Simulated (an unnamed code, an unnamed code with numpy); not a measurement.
## CdSe: strain of the first free axis against imposed strain, fitted and tested on a withheld row

System: CdSe, 1 Cd and 1 Se in the cell. From the study “CdSe under biaxial strain, [001] free”.

Method: DFT r2SCAN, scalar-relativistic, plane waves, PAW; PAW set soft_1 (unnamed code). Settings shared by all rows: cutoff 500 eV, 6×6×6 k-mesh. Under compression the gap changes by -17 meV for each per cent of compression (line through 5 points, worst residual 1 meV). Under tension the gap changes by -60 meV for each per cent of tension (line through 5 points, worst residual 1 meV). The strain splits the valence top: the next level lies 80 meV below it at -1 % and 73 meV below it at +1 %. Without spin–orbit coupling, spacings that are not well above its splitting, and the hole masses, are not those of the real crystal. Semilocal functionals usually give gaps that are too small, and light masses that are too light along with them. Spin–orbit coupling is left out, which can shift and split bands of the heavier elements.

In-plane strain imposed, axis [001] free.

Computed values, one withheld:

| imposed strain | strain of the first free axis |
| --- | --- |
| -0.02 | 0.02832 |
| -0.015 | 0.02163 |
| -0.01 | 0.01442 |
| -0.005 | 0.00721 |
| 0 | 0.00000 |
| 0.005 | -0.00721 |
| 0.01 | -0.01442 |
| 0.015 | -0.02218 |
| 0.02 | ? |

Q: Fit the rows given and predict the strain of the first free axis at imposed strain = 0.02.

**Law.** Within linear elasticity a free axis answers in proportion to the imposed strain x; a constant takes up the residual stress of the start and a quadratic term the anharmonic part. In symbols, η = c0 + c1 x + c2 x².

**Fit.** Least squares on 8 rows gives c0 = 8.7917e-5, c1 = -1.45142 and c2 = -1.78333.

| imposed strain | computed | fit | computed − fit |
| --- | --- | --- | --- |
| -0.02 | 0.02832 | 0.028403 | -0.000083 |
| -0.015 | 0.02163 | 0.021458 | 0.000172 |
| -0.01 | 0.01442 | 0.014424 | -0.000004 |
| -0.005 | 0.00721 | 0.007300 | -0.000090 |
| 0 | 0.00000 | 0.000088 | -0.000088 |
| 0.005 | -0.00721 | -0.007214 | 0.000004 |
| 0.01 | -0.01442 | -0.014605 | 0.000185 |
| 0.015 | -0.02218 | -0.022085 | -0.000095 |

The ratio is c1 = -1.45, which is −2C12/C11.

**Prediction.** At imposed strain = 0.02 the law predicts -0.029654. The computed value is -0.02965, within one unit of its last digit of the prediction. The row lies beyond the fitted rows, so this is an extrapolation. The miss is of the size of the rounding of the printed values.

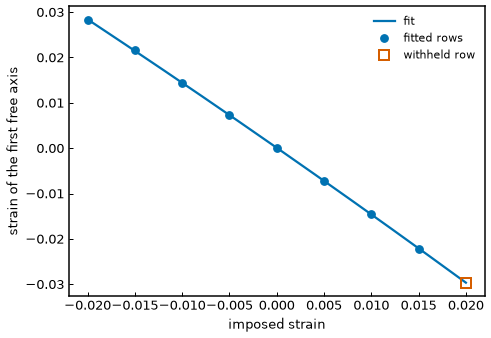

The rows, the fitted law and the withheld row.

Measured cost of this study's runs, whether or not they are used above (unnamed code, r2SCAN, CdSe, 2 atoms, k-mesh 6×6×6, cutoff 500 eV), all on 4 threads of Arm Neoverse V2, shared host:

| run | dense mesh | runs | wall time |
| --- | --- | --- | --- |
| SCF | – | 15 | 1.6 to 3 s each |
| cell relaxation | – | 2 | 3.1 to 5.3 s each |
| SCF, dense-mesh levels and bands, from a saved state | 12×12×12 | 9 | 5.1 to 10 s each |
| SCF and states at listed k-points, from a saved state | – | 9 | 5.1 to 5.9 s each |

Each time is that of one step. Some steps read the files of earlier runs, which need not all be listed here.

[Hosts, paths, dates, database ids (printed as entryN), source tags and the programs' standing remarks are cut or masked in the printed files.]
